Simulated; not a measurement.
# Sb: structure types compared

Which of 2 starting structures gives the lowest energy for Sb? Each is relaxed alike.

Method: DFT r2SCAN, scalar-relativistic, plane waves, PAW.

## 1. The system as given

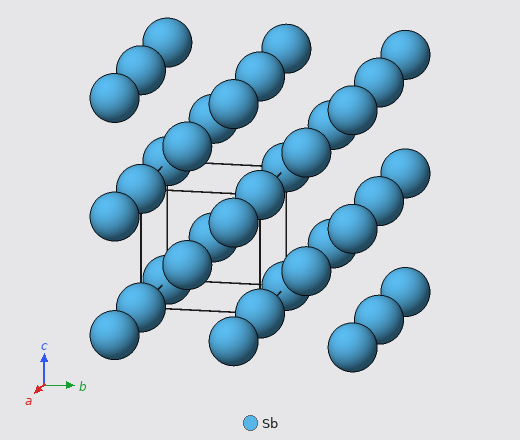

Start, viewed slightly off an axis; antimony blue. 2×2×2 cells are drawn. Atoms on the faces are drawn again on the opposite ones. The cell drawn here is the conventional one.

Structure file:

```
CELL_PARAMETERS angstrom
-1.87134 1.87134 1.87134
1.87134 -1.87134 1.87134
1.87134 1.87134 -1.87134
ATOMIC_POSITIONS crystal
Sb 0.00000 0.00000 0.00000
```

This is candidate A: structure listed in a database for this formula (Im-3m, No. 229).

## 2. A first look at the start (candidate A)

input.yaml

```yaml
crystal:
  lattice:
    - [-1.8713408863, 1.8713408863, 1.8713408863]
    - [1.8713408863, -1.8713408863, 1.8713408863]
    - [1.8713408863, 1.8713408863, -1.8713408863]
  atoms:
    - { symbol: Sb, position: [0.0, 0.0, 0.0] }
basis:
  ecutwfc: 500
kpoints:
  mp_grid: { grid: [6, 6, 6] }
hamiltonian:
  xc: r2scan
scf:
  occupations: { method: gaussian, width: 0.1 }
  lower_state_search: "off"
output:
  forces: true
  stress: true
  eigenvalues: true
```

The program printed (excerpt; [...] marks lines left out):

```text
[...]
SCF converged after 6 iterations
Free energy (F): -6498.695495 eV
[...]
E sigma→0 (E₀):  -6498.691506 eV
Entropy (-TS):   -0.007978 eV (-7.978 meV/atom)
Fermi energy:    11.511330 eV
[...]
--- Forces (eV/Å), atoms counted from 1 ---
  atom   1  Sb    -0.00000000     0.00000000    -0.00000000
[...]
--- Stress (GPa, compression-positive) ---
        3.006321      -0.000000      -0.000000
       -0.000000       3.006321       0.000000
        0.000000      -0.000000       3.006321
  P = ⅓ Tr σ = 3.0063 GPa (30.063 kbar)
--- Band table (eV; the first three rows and the last of 16) ---
  k-point 0: bands = ["-18.1240", "-18.1240", "-18.1240", "-18.0380", "-18.0380", "-1.6959", "17.9865", "17.9865", "17.9865", "23.7551", "23.7551", "23.7551"]
[...]
```

Wall time 1.1 s (1 thread of an x86-64 CPU, shared host); peak memory 0.43 GiB.

The probe gives pressure 3.0 GPa, largest force 0.00 eV/Å, gap on this mesh none (metal). The gap decides the next run's mesh: 20×20×20 points.

## 3. Full relaxation (candidate A)

input.yaml, as its differences from that of step 2:

```diff
@@ -10,3 +10,3 @@
 kpoints:
-  mp_grid: { grid: [6, 6, 6] }
+  mp_grid: { grid: [20, 20, 20] }
 hamiltonian:
@@ -15,3 +15,2 @@
   occupations: { method: gaussian, width: 0.1 }
-  lower_state_search: "off"
 output:
@@ -20 +19,6 @@
   eigenvalues: true
+relax:
+  adjacent_minimum: "off"
+  f_tol: 0.01
+  max_steps: 80
+  cell: { stress_tol: 0.05 }
```

The program printed:

```text
Warning: RAYON_NUM_THREADS=1 ignored (pool sized by the plan → 1); use --threads N
Engine: dft, x86_64-unknown-linux-gnu
Pseudopotentials: kind: paw
Pseudopotential: Sb, paw, valence charge 15, recommended cutoff 500 eV (meta_gga), Sb.paw
Functional definition: r2SCAN
  parameter k0 = 0.174
  parameter k1 = 0.065
  parameter a1 = 4.9479
  exchange = r2scan_x(k0 = k0, k1 = k1, a1 = a1)
  correlation = r2scan_c
Crystal: 1 atoms, lattice volume = 26.213 Å³
Basis set: ecut = 500 eV, 675 PW (Γ), exchange–correlation on 96×96×96 points (64 copies of the dense FFT grid, shifted against one another)
Bands: 12, of which v1, the nominal top of the filled ones, is band 8 counted from 1 (7 counted from 0)
Symmetry: 48 space group operations
Space group: Im-3m (ITA 229), of the structure as read, at distance tolerance 3.0e-5 Å
k-points: 256 of 8000
Non-local potential: Sb, projectors of the file, l = 0: 2, l = 1: 2, l = 2: 2, l = 3: 2
PAW form: soft (Blöchl's): semilocal exchange-correlation on the pseudo side does not see the compensation charge
PAW frozen core: Sb, regenerated for the run's functional (the file was generated under x = pbe(κ = 0.804, μ = 0.2195149727645171), c = pbe(β = 0.06672455060314922))
PAW one-centre angular grid: Sb, 590 points (default); XC on 160 Gauss nodes
Initial density: superposition of atomic densities (neutral atoms: chi_scale 0, normalization atom), corrected by the library's trained network
Initial wavefunctions: pseudopotential atomic-orbital guess
Functional: x = r2scan, c = r2scan; τ floored in thin density (d = 2e-4 eV/Å³)
SCF iter   1: F=—  HF=-6498.753201 eV  |F-HF|=—  |Δ(HF+E_count)|=         —  Δρ=4.78e-3  dr2=1.97e-3  dr2_τ=2.64e-4  ethr=1.77e-3  ⟨swp⟩=5.0  Hψ=18269  notcnv=0
preconditioner: auto → Kerker (q_TF=auto, 2.486 Å⁻¹)  [metal: Δε(μ)=0.046 eV  Ē_g=13.382 eV  σ=0.100 eV  W_gap=0.25  n_scr=12 (ndim 8)  ℏωp=16.2 eV  f_vac=0.000  D(μ)=0.67/eV (n_scr^D=0)]
SCF iter   2: F=—  HF=-6498.765552 eV  |F-HF|=—  |Δ(HF+E_count)|=   1.24e-2  Δρ=2.67e-3  dr2=7.27e-4  dr2_τ=1.33e-5  ethr=1.32e-5  ⟨swp⟩=2.1  Hψ=8008  notcnv=0  defer=115
SCF iter   3: F=—  HF=-6498.766495 eV  |F-HF|=—  |Δ(HF+E_count)|=   9.43e-4  Δρ=7.55e-4  dr2=8.03e-5  dr2_τ=5.69e-6  ethr=4.84e-6  ⟨swp⟩=2.0  Hψ=3602  notcnv=0  defer=115
SCF iter   4: F=—  HF=-6498.766585 eV  |F-HF|=—  |Δ(HF+E_count)|=   9.05e-5  Δρ=1.79e-4  dr2=5.35e-6  dr2_τ=1.05e-7  ethr=5.36e-7  ⟨swp⟩=3.0  Hψ=4929  notcnv=0  defer=115
SCF iter   5: F=—  HF=-6498.766590 eV  |F-HF|=—  |Δ(HF+E_count)|=   4.66e-6  Δρ=6.16e-5  dr2=9.12e-7  dr2_τ=2.67e-8  ethr=3.57e-8  ⟨swp⟩=2.0  Hψ=3576  notcnv=0  defer=115
SCF iter   6: F=—  HF=-6498.766592 eV  |F-HF|=—  |Δ(HF+E_count)|=   1.74e-6  Δρ=2.20e-5  dr2=1.38e-7  dr2_τ=3.14e-9  ethr=6.08e-9  ⟨swp⟩=2.0  Hψ=3603  notcnv=0  defer=115
SCF iter   7: F=-6498.766592 eV  HF=-6498.766592 eV  |F-HF|=1.74e-8  |Δ(HF+E_count)|=   2.26e-7  Δρ=6.29e-6  dr2=1.14e-8  dr2_τ=1.98e-10  ethr=6.67e-10  ⟨swp⟩=7.0  Hψ=13638  notcnv=0
SCF 1 converged in 7 iterations: F = -6498.766592 eV  dr2 = 1.14e-8
relax step   1: F+E_penalty+E_count = -6498.76659182 eV  Δ(F+E_penalty+E_count) = +0.000e0 eV  max|allowed force component| = 0.000e0 eV/Å  Δτ_max = 0.0000 Å  P = +1.782 GPa  Ω = 26.213 Å³  (7 SCF iters, dr2 threshold 1.00e-7 eV, accepted)
Crystal: 1 atoms, lattice volume = 27.225 Å³
Initial density: handed on by an earlier stage of this run
Initial wavefunctions: those handed on with the density
iter 1 solved again at ethr=1.32e-7 eV; its pass at ethr=3.10e-3 eV (dr2=1.97e-5 eV) is discarded
SCF iter   1: F=—  HF=-6498.755032 eV  |F-HF|=—  |Δ(HF+E_count)|=         —  Δρ=3.58e-4  dr2=1.84e-5  dr2_τ=4.24e-3  ethr=1.32e-7  ⟨swp⟩=2.3  Hψ=30021  notcnv=0
preconditioner: auto → Kerker (q_TF=auto, 2.470 Å⁻¹)  [metal: Δε(μ)=0.012 eV  Ē_g=13.062 eV  σ=0.100 eV  W_gap=0.07  n_scr=12 (ndim 8)  ℏωp=15.9 eV  f_vac=0.000  D(μ)=0.71/eV (n_scr^D=0)]
SCF iter   2: F=—  HF=-6498.769728 eV  |F-HF|=—  |Δ(HF+E_count)|=   1.47e-2  Δρ=4.20e-4  dr2=3.22e-5  dr2_τ=4.14e-7  ethr=1.23e-7  ⟨swp⟩=3.0  Hψ=6769  notcnv=0
SCF iter   3: F=—  HF=-6498.769760 eV  |F-HF|=—  |Δ(HF+E_count)|=   3.29e-5  Δρ=2.62e-4  dr2=1.37e-5  dr2_τ=1.09e-7  ethr=1.23e-7  ⟨swp⟩=2.0  Hψ=3674  notcnv=0
SCF iter   4: F=—  HF=-6498.769780 eV  |F-HF|=—  |Δ(HF+E_count)|=   2.00e-5  Δρ=5.66e-5  dr2=7.71e-7  dr2_τ=6.41e-9  ethr=9.12e-8  ⟨swp⟩=2.0  Hψ=3718  notcnv=0
SCF iter   5: F=—  HF=-6498.769781 eV  |F-HF|=—  |Δ(HF+E_count)|=   6.96e-7  Δρ=3.16e-5  dr2=2.18e-7  dr2_τ=4.20e-9  ethr=5.14e-9  ⟨swp⟩=2.0  Hψ=3625  notcnv=0
SCF iter   6: F=-6498.769782 eV  HF=-6498.769782 eV  |F-HF|=1.48e-8  |Δ(HF+E_count)|=   4.39e-7  Δρ=5.44e-6  dr2=5.12e-9  dr2_τ=1.02e-10  ethr=6.67e-10  ⟨swp⟩=6.8  Hψ=14428  notcnv=0
SCF 2 converged in 6 iterations: F = -6498.769782 eV  dr2 = 5.12e-9
relax step   2: F+E_penalty+E_count = -6498.76978153 eV  Δ(F+E_penalty+E_count) = -3.190e-3 eV  max|allowed force component| = 0.000e0 eV/Å  Δτ_max = 0.0000 Å  P = -0.666 GPa  Ω = 27.225 Å³  energy of the carried Pulay correction = -6.264e-5 eV  (6 SCF iters, dr2 threshold 1.00e-7 eV, accepted)
Crystal: 1 atoms, lattice volume = 26.942 Å³
iter 1 solved again at ethr=3.72e-8 eV; its pass at ethr=3.10e-3 eV (dr2=5.58e-6 eV) is discarded
SCF iter   1: F=—  HF=-6498.769447 eV  |F-HF|=—  |Δ(HF+E_count)|=         —  Δρ=9.01e-5  dr2=1.23e-6  dr2_τ=3.14e-4  ethr=3.72e-8  ⟨swp⟩=3.1  Hψ=26995  notcnv=0
preconditioner: auto → Kerker (q_TF=auto, 2.475 Å⁻¹)  [metal: Δε(μ)=0.027 eV  Ē_g=13.189 eV  σ=0.100 eV  W_gap=0.15  n_scr=12 (ndim 8)  ℏωp=16.0 eV  f_vac=0.000  D(μ)=0.70/eV (n_scr^D=0)]
SCF iter   2: F=—  HF=-6498.770416 eV  |F-HF|=—  |Δ(HF+E_count)|=   9.69e-4  Δρ=1.14e-4  dr2=2.35e-6  dr2_τ=3.71e-8  ethr=8.17e-9  ⟨swp⟩=3.0  Hψ=5677  notcnv=0
SCF iter   3: F=—  HF=-6498.770419 eV  |F-HF|=—  |Δ(HF+E_count)|=   2.61e-6  Δρ=7.79e-5  dr2=1.17e-6  dr2_τ=9.84e-9  ethr=8.17e-9  ⟨swp⟩=2.0  Hψ=3709  notcnv=0
SCF iter   4: F=—  HF=-6498.770420 eV  |F-HF|=—  |Δ(HF+E_count)|=   1.36e-6  Δρ=4.20e-5  dr2=3.63e-7  dr2_τ=2.40e-9  ethr=7.78e-9  ⟨swp⟩=2.0  Hψ=3602  notcnv=0
SCF iter   5: F=—  HF=-6498.770421 eV  |F-HF|=—  |Δ(HF+E_count)|=   4.12e-7  Δρ=2.34e-5  dr2=1.01e-7  dr2_τ=1.81e-9  ethr=2.42e-9  ⟨swp⟩=2.0  Hψ=3752  notcnv=0
SCF iter   6: F=-6498.770421 eV  HF=-6498.770421 eV  |F-HF|=3.76e-8  |Δ(HF+E_count)|=   1.41e-7  Δρ=1.27e-5  dr2=2.94e-8  dr2_τ=3.77e-10  ethr=6.67e-10  ⟨swp⟩=5.1  Hψ=12620  notcnv=0
SCF 3 converged in 6 iterations: F = -6498.770421 eV  dr2 = 2.94e-8
relax step   3: F+E_penalty+E_count = -6498.77042102 eV  Δ(F+E_penalty+E_count) = -6.395e-4 eV  max|allowed force component| = 0.000e0 eV/Å  Δτ_max = 0.0000 Å  P = -0.034 GPa  Ω = 26.942 Å³  energy of the carried Pulay correction = -4.536e-5 eV  (6 SCF iters, dr2 threshold 1.00e-7 eV, accepted)
Initial wavefunctions: pseudopotential atomic-orbital guess (no wavefunctions were taken with the density)
iter 1 solved again at ethr=5.69e-8 eV; its pass at ethr=3.10e-3 eV (dr2=8.54e-6 eV) is discarded
SCF iter   1: F=—  HF=-6498.770469 eV  |F-HF|=—  |Δ(HF+E_count)|=         —  Δρ=1.56e-5  dr2=3.18e-8  dr2_τ=5.31e-8  ethr=5.69e-8  ⟨swp⟩=3.8  Hψ=27548  notcnv=0
preconditioner: auto → Kerker (q_TF=auto, 2.475 Å⁻¹)  [metal: Δε(μ)=0.028 eV  Ē_g=13.176 eV  σ=0.100 eV  W_gap=0.15  n_scr=12 (ndim 8)  ℏωp=16.0 eV  f_vac=0.000  D(μ)=0.70/eV (n_scr^D=0)]
SCF iter   2: F=—  HF=-6498.770470 eV  |F-HF|=—  |Δ(HF+E_count)|=   3.84e-7  Δρ=1.06e-5  dr2=1.54e-8  dr2_τ=6.24e-10  ethr=2.12e-10  ⟨swp⟩=2.8  Hψ=5020  notcnv=0
SCF iter   3: F=—  HF=-6498.770470 eV  |F-HF|=—  |Δ(HF+E_count)|=   3.78e-8  Δρ=3.05e-6  dr2=2.11e-9  dr2_τ=2.30e-11  ethr=1.03e-10  ⟨swp⟩=2.0  Hψ=3720  notcnv=0
SCF iter   4: F=—  HF=-6498.770470 eV  |F-HF|=—  |Δ(HF+E_count)|=   3.95e-9  Δρ=7.96e-7  dr2=1.76e-10  dr2_τ=1.67e-12  ethr=1.41e-11  ⟨swp⟩=2.0  Hψ=3720  notcnv=0
SCF iter   5: F=-6498.770470 eV  HF=-6498.770470 eV  |F-HF|=7.28e-12  |Δ(HF+E_count)|=  2.24e-10  Δρ=1.33e-7  dr2=6.63e-12  dr2_τ=3.40e-14  ethr=1.00e-12  ⟨swp⟩=5.2  Hψ=15480  notcnv=0
SCF 4 converged in 5 iterations: F = -6498.770470 eV  dr2 = 6.63e-12
relax step   4: F+E_penalty+E_count = -6498.77046982 eV  Δ(F+E_penalty+E_count) = -4.880e-5 eV  max|allowed force component| = 0.000e0 eV/Å  Δτ_max = 0.0000 Å  P = -0.032 GPa  Ω = 26.942 Å³  stress off target by 3.16e-2 GPa  SCF on the basis re-selected at this cell (its energy is not comparable with the rows above)  (5 SCF iters)
basis re-selected at this cell: Δ(F+E_penalty+E_count) = -4.880e-5 eV, ΔP = +0.002 GPa vs the last step (what re-selecting the basis moved, of the pressure what is left beyond the Pulay correction that the steps carried, after the strain that the cell walked since its last selection, with what the two solves' SCF thresholds leave and, on support functions, any second-order correction that the steps lacked; it is no measure of the basis error at this ecutwfc). This SCF's stress stands 3.16e-2 GPa from its target on what of the cell is left free (relax.cell.stress_tol is 5.00e-2 GPa) and its largest allowed force component is 0.00e0 eV/Å (relax.f_tol is 1.00e-2 eV/Å): within both
SCF converged after 5 iterations
Free energy (F): -6498.770470 eV
Harris-Foulkes:  -6498.770470 eV  (|F-HF|=7.28e-12)
Internal energy: -6498.766983 eV  (E = F + TS)
E sigma→0 (E₀):  -6498.768727 eV
Entropy (-TS):   -0.003487 eV (-3.487 meV/atom)
Fermi energy:    11.523193 eV
--- Per-component energies (eV) ---
  E_band       = -155.061517
  E_kinetic    = 205.750941
  E_local      = -1434.284929  (includes V_loc(G=0)·N_el)
  E_nonlocal   = 362.358191
  E_hartree    = 656.017876
  E_xc         = -127.158087
  E_vxc        = -102.641402  (∫ρ·V_xc dr)
  E_paw        = -4601.116542  (= ΣΔE_a)
  E_vpaw       = -505.265647  (= ΣTr[D̂ρ^β])
  E_aug_tail   = -0.000001  (compensation charges beyond the density's cutoff)
  E_vtau       = 6.985470  (kinetic-family band-sum trace: ∫τ·v_τ [+ j·A + Jᵃ·Aᵃ] dr)
  E_ewald      = -1560.840470
  E_core_change = 0.506037  (= ΣΔE_core)
  E_smearing   = -0.003487  (= −TS)
  E_closure    = 0.000000  (closes the sum)
  Σ components = -6498.770470   (vs F -6498.770470, Δ=0.00e0)
--- Forces (eV/Å), atoms counted from 1 ---
  atom   1  Sb    -0.00000000     0.00000000     0.00000000
  max |Σ_I F_I| component: 1.31e-31 eV/Å
--- Stress (GPa, compression-positive) ---
       -0.031583       0.000000      -0.000000
        0.000000      -0.031583       0.000000
        0.000000      -0.000000      -0.031583
  P = ⅓ Tr σ = -0.0316 GPa (-0.316 kbar)
--- Band table (eV; the first three rows and the last of 256) ---
  k-point 0: bands = ["-18.5778", "-18.5778", "-18.5778", "-18.5002", "-18.5002", "-1.9224", "17.3014", "17.3014", "17.3014", "23.1478", "23.1478", "23.1478"]
  k-point 1: bands = ["-18.5783", "-18.5766", "-18.5746", "-18.5009", "-18.5004", "-1.8670", "16.8566", "17.1039", "17.2580", "22.6078", "22.6351", "23.4315"]
  k-point 2: bands = ["-18.5799", "-18.5735", "-18.5655", "-18.5028", "-18.5008", "-1.7010", "15.7391", "16.6070", "17.1302", "21.7955", "21.8655", "23.5457"]
  k-point 255: bands = ["-18.5800", "-18.5800", "-18.4594", "-18.4594", "-18.4594", "5.9166", "9.3219", "9.3219", "9.3219", "14.9133", "14.9133", "29.5760"]
--- Relaxed structure (3 steps of the walk, 3 accepted, 1 SCFs on fresh bases) ---
  F+E_penalty+E_count = -6498.77046982 eV   max|allowed force component| = 0.000e0 eV/Å   (the final SCF, on the basis selected at the relaxed cell)
  cell:  # Å, volume = 26.9425 Å³
    - [-1.88853798878604, 1.88853798878604, 1.88853798878604]
    - [1.88853798878604, -1.88853798878604, 1.88853798878604]
    - [1.88853798878604, 1.88853798878604, -1.88853798878604]
  atoms:
    - { symbol: Sb, position: [0.0, 0.0, 0.0] }
```

Run time: 36 s. Hardware: 1 thread of an x86-64 CPU, shared host; peak memory 0.59 GiB.

The steps of the relaxation:

| step | E - E(step 1) (eV/cell) | largest force component (eV/Å) | pressure (GPa) | volume (Å³) |
| --- | --- | --- | --- | --- |
| 1 | 0.0000 | 0.0000 | 1.78 | 26.21 |
| 2 | -0.0032 | 0.0000 | -0.67 | 27.23 |
| 3 | -0.0038 | 0.0000 | -0.03 | 26.94 |
| 4 | -0.0039 | 0.0000 | -0.03 | 26.94 |

Step 1 is the start. Step 4 repeats the geometry before it on a plane-wave basis chosen anew for that cell, so its energy need not be comparable with the rows above.

Lengths and angles in the start's conventional setting:

|  | before | after | change |
| --- | --- | --- | --- |
| a (Å) | 3.743 | 3.777 | +0.9 % |
| b (Å) | 3.743 | 3.777 | +0.9 % |
| c (Å) | 3.743 | 3.777 | +0.9 % |
| volume (Å³/atom) | 26.21 | 26.94 | +2.8 % |
| shortest distance (Å) | 3.241 | 3.271 | +0.9 % |
| space group (0.01 Å) | Im-3m | Im-3m | same |

Forces and stress were held to the start's 48 operations: a distortion of lower symmetry was not tested.

## 4. Candidate B: fcc type (Fm-3m, No. 225)

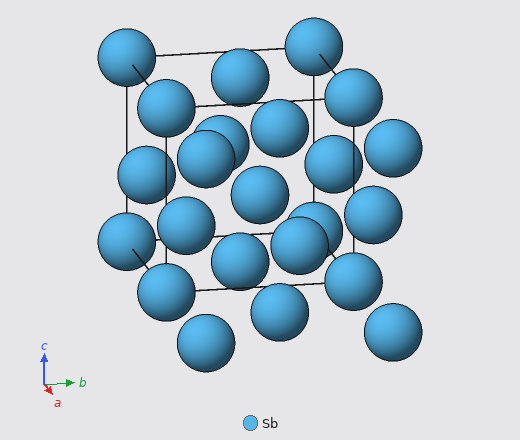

The start of candidate B, seen slightly off an axis (antimony blue); 2×1×1 cells, with atoms on the faces drawn twice.

```cif
data_structure
_symmetry_space_group_name_H-M 'P 1'
_symmetry_Int_Tables_number 1
_cell_length_a 3.5426
_cell_length_b 3.5426
_cell_length_c 3.5426
_cell_angle_alpha 60.000
_cell_angle_beta 60.000
_cell_angle_gamma 60.000
_cell_volume 31.44
loop_
_atom_site_label
_atom_site_type_symbol
_atom_site_fract_x
_atom_site_fract_y
_atom_site_fract_z
_atom_site_occupancy
Sb1 Sb 0.00000 0.00000 0.00000 1
```

## 5. Quick check of gap, pressure and forces (candidate B)

input.yaml

```yaml
crystal:
  lattice:
    - [0.0, 2.5049848768, 2.5049848768]
    - [2.5049848768, 0.0, 2.5049848768]
    - [2.5049848768, 2.5049848768, 0.0]
  atoms:
    - { symbol: Sb, position: [0.0, 0.0, 0.0] }
basis:
  ecutwfc: 500
kpoints:
  mp_grid: { grid: [6, 6, 6] }
hamiltonian:
  xc: r2scan
scf:
  occupations: { method: gaussian, width: 0.1 }
  lower_state_search: "off"
output:
  forces: true
  stress: true
  eigenvalues: true
```

The program printed (excerpt; [...] marks lines left out):

```text
[...]
SCF converged after 6 iterations
Free energy (F): -6498.592785 eV
[...]
E sigma→0 (E₀):  -6498.588612 eV
Entropy (-TS):   -0.008346 eV (-8.346 meV/atom)
Fermi energy:    9.489935 eV
[...]
--- Forces (eV/Å), atoms counted from 1 ---
  atom   1  Sb    -0.00000000     0.00000000    -0.00000000
[...]
--- Stress (GPa, compression-positive) ---
       -6.272650       0.000000       0.000000
       -0.000000      -6.272650       0.000000
       -0.000000       0.000000      -6.272650
  P = ⅓ Tr σ = -6.2727 GPa (-62.727 kbar)
--- Band table (eV; the first three rows and the last of 16) ---
  k-point 0: bands = ["-20.8438", "-20.8438", "-20.8438", "-20.8220", "-20.8220", "-3.1279", "13.7829", "13.7829", "13.7829", "19.6100", "19.6100", "19.6100"]
[...]
```

Run time: 1.8 s. Hardware: 1 thread of an x86-64 CPU, shared host; peak memory 0.48 GiB.

The probe gives pressure -6.3 GPa, largest force 0.00 eV/Å, gap on this mesh none (metal). Stress or forces are large, so a loose relaxation on a coarse mesh comes first.

(Part 1 of 3 ends here.)
